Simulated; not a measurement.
# The substitutional impurity I_O in Na3MoClO4 (P4/nmm) at charge 0, part 2 of 2

One charge state (0) of a substitutional impurity in Na3MoClO4 (P4/nmm), run in a cell of 36 host atoms with 1 O taken out and 1 I put in.

Plane-wave PAW DFT, PBEsol; relaxation and single points of a defect supercell.

So far: The structure; Relaxation, PBEsol.

## 2. Relaxation, PBEsol (continued)

Level of this step: plane-wave PAW DFT, PBEsol; relaxation of all atoms of a defect supercell; PAW set soft_1.

The steps of the relaxation:

| step | energy less that of the first step (eV) | largest force component (eV/Å) |
| --- | --- | --- |
| 1 | 0.0000 | 39.0299 |
| 2 | -8.8867 | 8.5132 |
| 3 | -12.3310 | 4.2172 |
| 4 | -13.6708 | 1.2849 |
| 5 | -13.9565 | 0.4908 |
| 6 | -14.0208 | 0.3160 |
| 7 | -14.0662 | 0.3589 |
| 8 | -13.9171 | 0.7716 |
| 9 | -14.0980 | 0.0741 |
| 10 | -14.0994 | 0.0324 |
| 11 | -14.1000 | 0.0143 |

Relaxation step 8 was tried and not accepted.

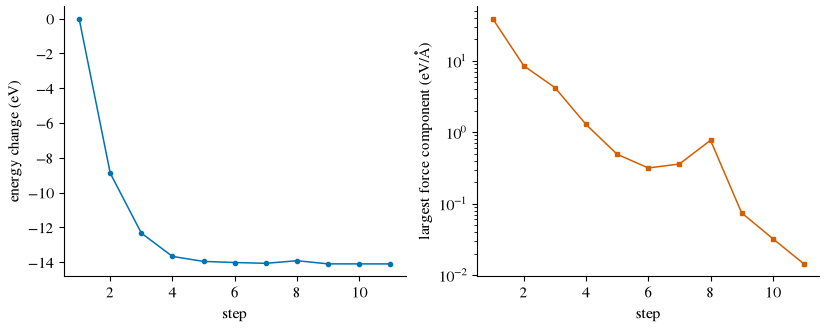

Energy and largest force along the relaxation.

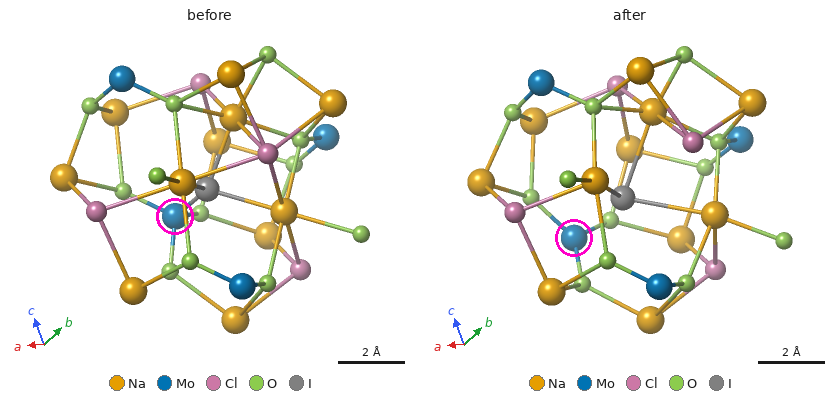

Before and after: the atoms that start within 5 Å of the centre. Mo13, which moves most, is ringed if it is among them.

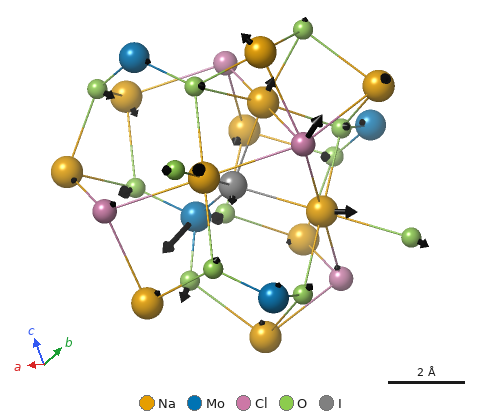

Displacements in the relaxation from the typed sites near the centre, exaggerated, the mean shift taken out; the longest in the cell stands for 0.96 Å.

The atoms that moved most (Å, from the sites as typed, ahead of the random displacement, the mean shift of all atoms taken out):

| atom | dx | dy | dz | length |
| --- | --- | --- | --- | --- |
| Mo13 | -0.848 | 0.007 | -0.453 | 0.961 |
| Cl17 | 0.567 | 0.009 | 0.162 | 0.590 |
| Na7 | 0.197 | -0.322 | 0.261 | 0.459 |
| Na6 | 0.197 | 0.324 | 0.258 | 0.459 |
| O31 | -0.256 | 0.031 | -0.301 | 0.397 |
| O35 | -0.255 | -0.031 | -0.289 | 0.387 |
| O21 | -0.319 | -0.011 | 0.018 | 0.320 |
| Na9 | 0.295 | -0.001 | -0.023 | 0.296 |

Final coordinates:

```xyz
36
Lattice="0.0000 7.4819 5.3174 7.4819 0.0000 5.3174 7.4819 7.4819 0.0000" Properties=species:S:1:pos:R:3 pbc="T T T"
Na    5.6939    5.4296   -0.2000
Na    5.6971    5.6657    5.2899
Na    5.6928    2.0501    5.1093
Na    5.6984    9.2883    5.2867
Na    1.7613    1.7586    0.1160
Na    9.5523    9.6737    5.5750
Na    9.5524    5.2865    5.5783
Na    1.7523    5.7244    5.4450
Na   11.5208    7.4781    3.3689
Na    3.5938    7.4757    3.4803
Na    7.4410    3.6601    7.2298
Na    7.4394   11.2997    7.2306
Mo    6.6370    7.4867    2.2054
Mo    7.5823    7.4875    7.9790
Mo    3.7515    3.6354    2.6881
Mo   11.2375   11.3100    8.0104
Cl   11.7927    7.4886    6.2921
Cl    3.7813    7.4851    6.1592
Cl    7.5656    3.8029    4.4725
Cl    7.5632   11.1493    4.4711
O     5.7472    7.4687    3.7392
O     6.1526    7.4827    9.0042
O     3.8191    2.2944    3.8520
O    11.1948    9.8284    8.9627
I     8.7674    7.4791    3.8459
O     8.9376    7.4866    9.1156
O     3.7052    5.1245    3.6290
O    11.3075   12.6591    9.1644
O     2.3000    3.5151    1.6770
O     9.7841   11.4353    7.0024
O     7.2284    8.9290    1.2947
O     7.6206    8.9243    6.9453
O     5.1385    3.6180    1.5900
O    12.6219   11.3400    6.9088
O     7.2294    6.0293    1.3070
O     7.6250    6.0406    6.9589
```

The largest force component ends at 0.0143 eV/Å, within the tolerance of 0.02 eV/Å. The energy fell by 14.10 eV, counted from the randomly displaced start.

Neighbours of I25 at the end:

| atom | distance (Å) |
| --- | --- |
| Mo13 | 2.689 |
| Na9 | 2.794 |
| Na6 | 2.902 |
| Na7 | 2.903 |
| O21 | 3.022 |
| O35 | 3.304 |
| O31 | 3.313 |
| O23 | 3.420 |
| O28 | 3.428 |

## 3. Single point

Defect states can disperse in a cell of this size, so the energy is taken again at a 2×2×2 shifted mesh, on the relaxed structure. This run also reports how far each state near the gap is spread, and the spin density at the nuclei.

The sampling is now a 2×2×2 shifted mesh.

q0_M1.point/input.yaml

```yaml
crystal:
  checkpoint: "../q0_M1.relax.run"
  host: checkpoint
basis:
  ecutwfc: 420
  xc_grid: 2
hamiltonian:
  xc: pbesol
  pseudopotentials: { kind: paw, paw: { folder: soft_1 }, xc_functional: pbe }
kpoints:
  mp_grid: { grid: [2, 2, 2], shift: [0.5, 0.5, 0.5] }
magnetization:
  spin_polarized: true
  initial_magnetization: 1
  spin_locking: { lock_magnetization: hard }
scf:
  occupations: { method: fermi_dirac, width: 0.01 }
  max_iter: 60
output:
  forces: true
  eigenvalues: true
  charged_corrections:
    epsilon: 2.7
    static_epsilon: [6.47, 6.47, 6.96]
    defect_position: [0.255135, 0.444739, 0.744865]
  eigenstates: { localisation: true }
  populations: true
  efg: {}
  band_densities: [{ bands: [v1, v1] }, { bands: [c1, c1] }]
  write_density: true
  write_potential: true
  volumetric_format: npy
  elf: true
checkpoint:
  read: "../q0_M1.relax.run"
  write: "../q0_M1.point.run"
  compress: false
  write_wavefunctions: false
  write_every: 100000
```

Started as:

```sh
dft run input.yaml --threads 8 --pin off --max-ram 15073MiB --backend cpu --events-out ev --progress --plain --runs-dir out
```

Numbers of over 12 decimals in the logs are rounded to 6 here.

Log:

```text
[...]
crystal.checkpoint: the structure is that of <dir>, a `relax` run, at its step 11: its result, under pbesol at a charge of 0 e; 36 atoms read, 0 with a starting moment; crystal.structure_sha256 for this input is
Mo, I: output.efg is read without spin–orbit coupling, which moves field gradients at and beside such atoms by some per cent and up to a factor of two; PAW files take it under magnetization.noncollinear and magnetization.spin_orbit
[...]
Crystal: 36 atoms, lattice volume = 595.323 Å³
Basis set: ecut = 420 eV, 11657 PW (Γ), exchange–correlation on 128×128×144 points (8 copies of the dense FFT grid, shifted against one another)
Bands: 186, of which v1, the nominal top of the filled ones, is band 150 counted from 1 (149 counted from 0)
Symmetry: 1 space group operations
[...]
k-points: 4 of 8 (time reversal used)
[...]
Stability of the state it starts from, as read at its close in the collinear treatment: not read negative (Ritz values of 1 − χ₀K, real part plus size of imaginary part, from 1.0 to 1.2, by its mixing steps under no symmetry); [...]
Starting moments: Σ|m| = 1 μB on 36 of 36 sites; this step starts from the density that it was given
[...]
iter 1 solved again at ethr=9.37e-7 eV; its pass at ethr=3.10e-3 eV (dr2=2.80e-3 eV) is discarded
[...]
SCF iter   8: F=-57418.436424 eV  HF=-57418.436424 eV  |F-HF|=7.28e-11  |Δ(HF+E_count)|=   1.71e-8  Δρ=1.39e-6 (↑1.39e-6 ↓1.37e-6)  dr2=4.54e-8  dr2_m=5.75e-10  M=1.000 μB ∫|m|=1.150 μB  ethr=3.34e-11  ⟨swp⟩=8.8  Hψ=10304  notcnv=0
SCF 1 converged in 8 iterations: F = -57418.436424 eV  dr2 = 4.54e-8
[...]
SCF converged after 8 iterations
[...]
Magnetization: 1.0000 μB (150.0000 up, 149.0000 down)
Absolute magnetization: 1.1486 μB (∫|ρ↑−ρ↓|, with the PAW one-centre terms)
[...]
Per-site moments (μB) at R_I (Å): [(0.00159294, 0.921317), (-4.507061593064413e-5, 0.981215), (0.00141006, 0.920549), [... 33 left out ...]
Free energy (F): -57418.436424 eV
[...]
Internal energy: -57418.436424 eV  (E = F + TS)
E sigma→0 (E₀):  -57418.436424 eV
Fermi energy:    6.765597 (↑ 6.765597, ↓ 5.552966) eV
[...]
--- Forces (eV/Å), atoms counted from 1 ---
  atom   1  Na    -0.00470156     0.00247901     0.00162138
  atom   2  Na    -0.00404613     0.00190868    -0.00510608
  [... 3 atoms left out ...]
  atom   6  Na     0.00307139     0.00266548     0.00161633
  atom   7  Na     0.00460216    -0.00195331    -0.00020537
  [... 1 atom left out ...]
  atom   9  Na    -0.00098765    -0.00647252     0.00087817
  [... 3 atoms left out ...]
  atom  13  Mo    -0.00237259    -0.06895883     0.00425811
  [... 7 atoms left out ...]
  atom  21  O     -0.00176625     0.01734624     0.04535540
  [... 1 atom left out ...]
  atom  23  O      0.03480849    -0.01361027     0.02719532
  [... 1 atom left out ...]
  atom  25  I      0.00110454     0.00174585    -0.02560411
  [... 2 atoms left out ...]
  atom  28  O      0.01958045     0.00294443     0.04676597
  [... 2 atoms left out ...]
  atom  31  O      0.03106612     0.04080083    -0.01674333
  [... 3 atoms left out ...]
  atom  35  O      0.00027273    -0.00433186    -0.03307374
  [... 1 atom left out ...]
  max |Σ_I F_I| component: 3.76e-5 eV/Å
--- PAW observables at the nuclei: V_zz in 10²¹ V/m², potentials from the cell's mean, atoms counted from 1 ---
  [... 10 lines on atoms farther from the defect left out ...]
  atom   6  Na V_zz =    +1.097134   η = 0.8371   by run symmetry: allowed
            electrostatic potential = -977.229616 V   contact ρ = 5895.249014 e/Å³   contact ρ_s (e/Å³): all electrons +0.017351, valence +0.016952
  atom   7  Na V_zz =    +1.085971   η = 0.8623   by run symmetry: allowed
[...]
atom   9  Na V_zz =    -1.037212   η = 0.7547   by run symmetry: allowed
[...]
atom  13  Mo V_zz =   +23.350038   η = 0.1091   by run symmetry: allowed
[...]
atom  21  O  V_zz =    +3.272635   η = 0.5132   by run symmetry: allowed
[...]
atom  23  O  V_zz =    +1.571398   η = 0.5379   by run symmetry: allowed
[...]
atom  25  I  V_zz =   +42.784977   η = 0.1127   by run symmetry: allowed
[...]
atom  28  O  V_zz =    +1.608577   η = 0.5719   by run symmetry: allowed
[...]
atom  31  O  V_zz =    -2.617284   η = 0.5832   by run symmetry: allowed
[...]
atom  35  O  V_zz =    +2.432459   η = 0.9650   by run symmetry: allowed
[...]
--- Band table (eV; the first three rows and the last of 8) ---
[...]
[... further k-points left out ...]
--- Löwdin populations: 36 sites ---
  site symbol       q [e]    m [muB]
     0     Na      8.2770     0.0037
     1     Na      8.2714     0.0001
  [... 3 atoms left out ...]
     5     Na      8.2927     0.0017
     6     Na      8.2919     0.0018
  [... 1 atom left out ...]
     8     Na      8.3111    -0.0000
  [... 3 atoms left out ...]
    12     Mo     12.7969     0.7300
  [... 7 atoms left out ...]
    20      O      6.7180    -0.0416
  [... 1 atom left out ...]
    22      O      6.7332     0.0001
  [... 1 atom left out ...]
    24      I     17.2168     0.0007
  [... 2 atoms left out ...]
    27      O      6.7312     0.0001
  [... 2 atoms left out ...]
    30      O      6.7589     0.1201
  [... 3 atoms left out ...]
    34      O      6.7671     0.1412
  [... 1 atom left out ...]
  spilling = 0.004145 (of n_electrons = 299.000000)
--- Band densities, each state counted as filled ---
  window                                       electrons  max residual (eV)  cut levels
  bands: [v1, v1]                    1.000000 + 1.000000             2.5e-4           0
  bands: [c1, c1]                    1.000000 + 1.000000             4.2e-4           0
```

The job ended after 21 s (8 threads of AMD EPYC 9B14 (Zen 4), shared host; peak memory 4 GiB; 2.5 min of CPU time).

Under PBEsol at a 2×2×2 shifted mesh the largest force component on this structure is 0.11 eV/Å, so it isn't at rest in these settings.

States next to the filling edge at the first k-point, on the run's own zero (eigenstates.tsv). The participation number counts the atoms that a state is spread over, of 36; bands count from 0.

| spin | band | energy (eV) | occupation | participation | largest share on | share |
| --- | --- | --- | --- | --- | --- | --- |
| down | 143 | 2.862 | 1.00 | 9.5 | O21 | 0.23 |
| down | 144 | 2.995 | 1.00 | 6.7 | O35 | 0.24 |
| down | 145 | 3.237 | 1.00 | 3.6 | O35 | 0.37 |
| down | 146 | 3.328 | 1.00 | 6.8 | I25 | 0.20 |
| down | 147 | 3.742 | 1.00 | 3.0 | I25 | 0.57 |
| down | 148 | 3.793 | 1.00 | 2.7 | I25 | 0.59 |
| down | 149 | 7.318 | 0.00 | 3.7 | Mo13 | 0.49 |
| down | 150 | 7.359 | 0.00 | 6.3 | Mo13 | 0.35 |
| down | 151 | 7.510 | 0.00 | 9.7 | Mo15 | 0.22 |
| down | 152 | 7.527 | 0.00 | 10.7 | Mo16 | 0.21 |
| down | 153 | 7.627 | 0.00 | 6.2 | Mo16 | 0.34 |
| up | 144 | 2.959 | 1.00 | 7.0 | O35 | 0.22 |
| up | 145 | 3.176 | 1.00 | 4.2 | O35 | 0.34 |
| up | 146 | 3.204 | 1.00 | 7.1 | I25 | 0.22 |
| up | 147 | 3.693 | 1.00 | 2.9 | I25 | 0.57 |
| up | 148 | 3.792 | 1.00 | 2.7 | I25 | 0.59 |
| up | 149 | 6.474 | 1.00 | 2.6 | Mo13 | 0.58 |
| up | 150 | 7.052 | 0.00 | 2.8 | Mo13 | 0.56 |
| up | 151 | 7.444 | 0.00 | 8.3 | Mo14 | 0.24 |
| up | 152 | 7.511 | 0.00 | 8.0 | Mo16 | 0.23 |
| up | 153 | 7.614 | 0.00 | 5.9 | Mo16 | 0.34 |
| up | 154 | 7.728 | 0.00 | 8.5 | Mo14 | 0.22 |

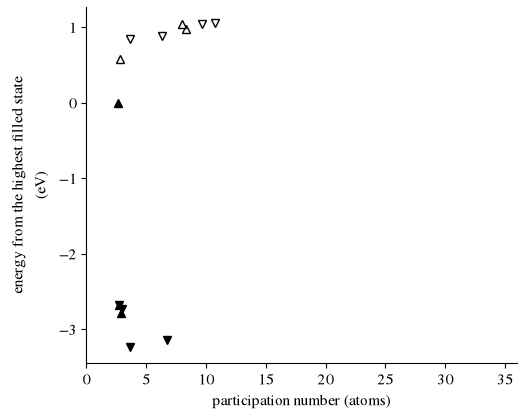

States next to the filling edge at the first k-point: energy against spread. Filled marks are occupied, open marks empty; triangles up and down are the spins.

Under PBEsol at the first k-point of a 2×2×2 shifted mesh, the highest filled state is spin up, spread over 3 of 36 atoms, and the lowest empty one, 0.58 eV above it, is spin up, spread over 3 of 36 atoms.

Valence electrons by atom (Löwdin), nearest atoms first, with the excess over far atoms of the same element, which can also hold differences between inequivalent host sites (the log counts sites from 0):

| atom | distance from the centre (Å) | electrons | excess |
| --- | --- | --- | --- |
| I25 | 0.18 | 17.217 | - |
| Na9 | 2.64 | 8.311 | 0.033 |
| Mo13 | 2.72 | 12.797 | 0.372 |
| Na6 | 2.94 | 8.293 | 0.015 |
| Na7 | 2.95 | 8.292 | 0.014 |
| O21 | 3.15 | 6.718 | 0.018 |
| O35 | 3.28 | 6.767 | 0.067 |
| O31 | 3.28 | 6.759 | 0.059 |

The largest moments in the atoms' spheres: Mo13 0.35, O35 0.10, O31 0.09, O21 -0.03, Mo16 0.00, Mo15 0.00 μB.

Isotropic hyperfine couplings from the contact spin densities (Fermi contact term with core polarisation, no dipolar part), the largest:

| atom | isotope | distance from the centre (Å) | contact spin density (e/Å³) | A (MHz) |
| --- | --- | --- | --- | --- |
| Mo13 | 95Mo | 2.72 | -1.53 | 66.6 |
| I25 | 127I | 0.18 | -0.235 | -31.4 |
| Na1 | 23Na | 4.94 | 0.0695 | 12.2 |
| Na3 | 23Na | 4.94 | 0.0621 | 10.9 |
| Na8 | 23Na | 4.01 | 0.0247 | 4.3 |
| Na5 | 23Na | 4.03 | 0.0220 | 3.9 |
| Na7 | 23Na | 2.95 | 0.0181 | 3.2 |
| Na6 | 23Na | 2.94 | 0.0174 | 3.0 |
| O21 | 17O | 3.15 | -0.0300 | 2.7 |
| O35 | 17O | 3.28 | 0.0285 | -2.6 |

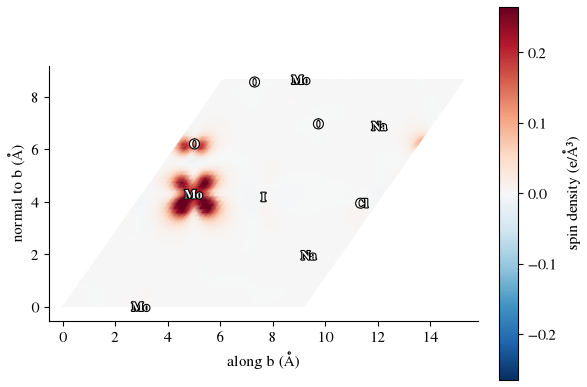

Spin density in the bc plane at fractional x = 0.255, through the centre, with atoms of Na and Mo and Cl and O and I within 0.45 Å of it.

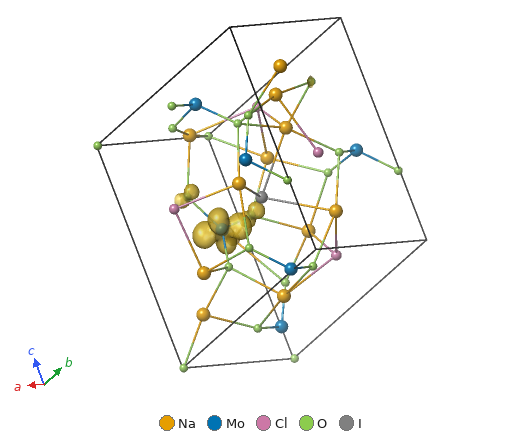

Surface of spin density = 0.11 e/Å³, which holds about 50 % of the integral of its size. Bonds to atoms that aren't drawn are left out.

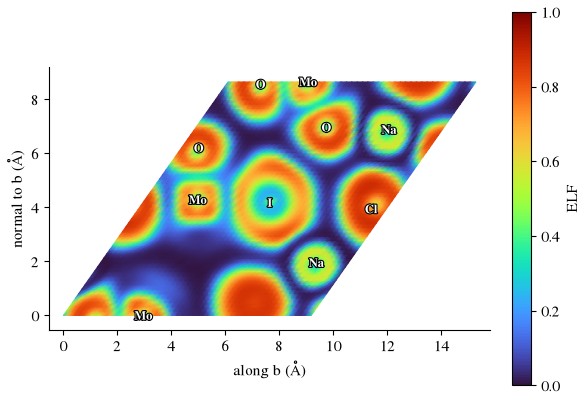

ELF in the bc plane at fractional x = 0.255, through the centre, with atoms of Na and Mo and Cl and O and I within 0.45 Å of it. It is the smooth field of the valence electrons, not physical close to the nuclei.

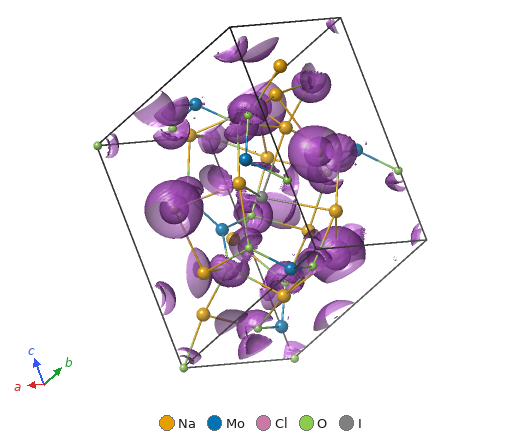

Surface of ELF = 0.81. Bonds to atoms that aren't drawn are left out.

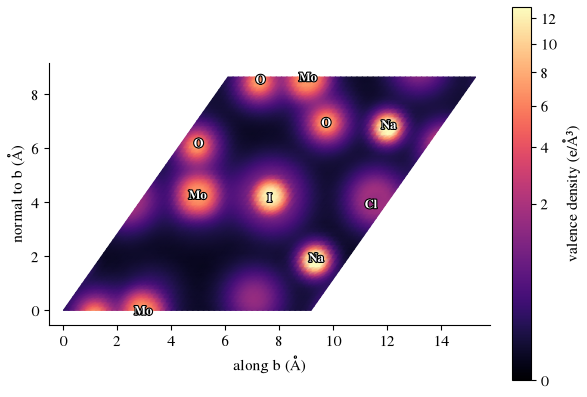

Valence density in the bc plane at fractional x = 0.255, through the centre, with atoms of Na and Mo and Cl and O and I within 0.45 Å of it. It is the smooth field of the valence electrons, not physical close to the nuclei. The colour scale is stretched toward low values.

## 4. A series in k-mesh

q0_M1.s0/input.yaml

```yaml
crystal:
  checkpoint: "../q0_M1.relax.run"
  host: checkpoint
basis:
  ecutwfc: 420
  xc_grid: 2
hamiltonian:
  xc: pbesol
  pseudopotentials: { kind: paw, paw: { folder: soft_1 }, xc_functional: pbe }
kpoints:
  mp_grid: { grid: [1, 1, 1] }
magnetization:
  spin_polarized: true
  initial_magnetization: 1
  spin_locking: { lock_magnetization: hard }
scf:
  occupations: { method: fermi_dirac, width: 0.01 }
  max_iter: 60
output:
  forces: true
  eigenvalues: true
  charged_corrections:
    epsilon: 2.7
    static_epsilon: [6.47, 6.47, 6.96]
    defect_position: [0.255135, 0.444739, 0.744865]
checkpoint:
  read: "../q0_M1.relax.run"
  write: "../q0_M1.s0.run"
  compress: false
  write_wavefunctions: false
  write_every: 100000
```

Single points on the same structure, on AMD EPYC 9B14 (Zen 4), shared host:

| setting | threads | energy less the last (eV) | largest force (eV/Å) | SCF cycles | time | peak memory (GiB) |
| --- | --- | --- | --- | --- | --- | --- |
| 1x1x1 Gamma | 8 | 0.4196 | 0.215 | 9 | 3.3 s | 1.2 |
| 1x1x1 quarter point | 8 | 0.0410 | 0.014 | 2 | 2.9 s | 1.5 |
| 1x1x1 zone corner | 8 | -0.3042 | 0.161 | 9 | 3.6 s | 1.4 |
| 2x2x2 Gamma | 8 | 0.0061 | 0.107 | 8 | 14 s | 4.0 |
| 3x3x3 Gamma | 8 | 0.0000 | 0.108 | 8 | 45 s | 5.2 |

## 5. Summary of results

| Quantity | Value |
| --- | --- |
| charge | 0 |
| total moment | 1.00 μB, locked in the input |
| energy gained in the first finished relaxation of this state as set up | 14.10 eV, from the randomly displaced start |
| largest displacement from the ideal sites | 0.96 Å |
| neighbours of I25 | Mo 2.69, Na 2.79, Na 2.90, Na 2.90, O 3.02, O 3.30, O 3.31 Å |
| move of I25 off its site | 0.18 Å |
| highest filled state at the first k-point | spin up, spread over 3 of 36 atoms |
| lowest empty state at the first k-point | 0.58 eV above it, spin up, spread over 3 of 36 atoms |
| largest contact hyperfine coupling | 67 MHz (95Mo, Mo13) |

At charge 0 the cell relaxes by 14.10 eV from its start (a figure that depends in part on that start) in its first finished relaxation; after the last one (PBEsol) atoms stand up to 0.96 Å from the ideal sites; at the first k-point the highest filled state is spread over 3 of 36 atoms and the lowest empty one lies 0.58 eV above it. The energy fell by 14.100 eV from the randomly displaced start; against the sites as typed, Mo13 ends farthest off, by 0.96 Å, once the mean shift is taken out. Atoms in the farther half of the cell moved by 0.12 Å (median): the host may distort by itself, the coarse k-points may move its atoms, or the cell is too small for the defect's strain, so these moves and energies may not be those of an isolated defect. Limits: PBEsol makes the gap too small and tends to spread out bound carriers; spin–orbit coupling, which can matter with heavy atoms, is left out; force components of up to 0.11 eV/Å remain in a run at the final settings.

[Logs are printed without paths, hosts, clocks, repeated set-up lines and the standing remarks that a program may print on its own settings, such as how far it seeks lower states.]

[Hosts, paths, dates, database ids (printed as entryN), source tags and the programs' standing remarks are cut or masked in the printed files.]

[A defect's name tells the site on which it was built; relaxed atoms can leave that site.]

[For some hosts the program warned that the k-mesh of the response run may be too coarse for force constants and the static dielectric constant; such warnings are not shown here.]
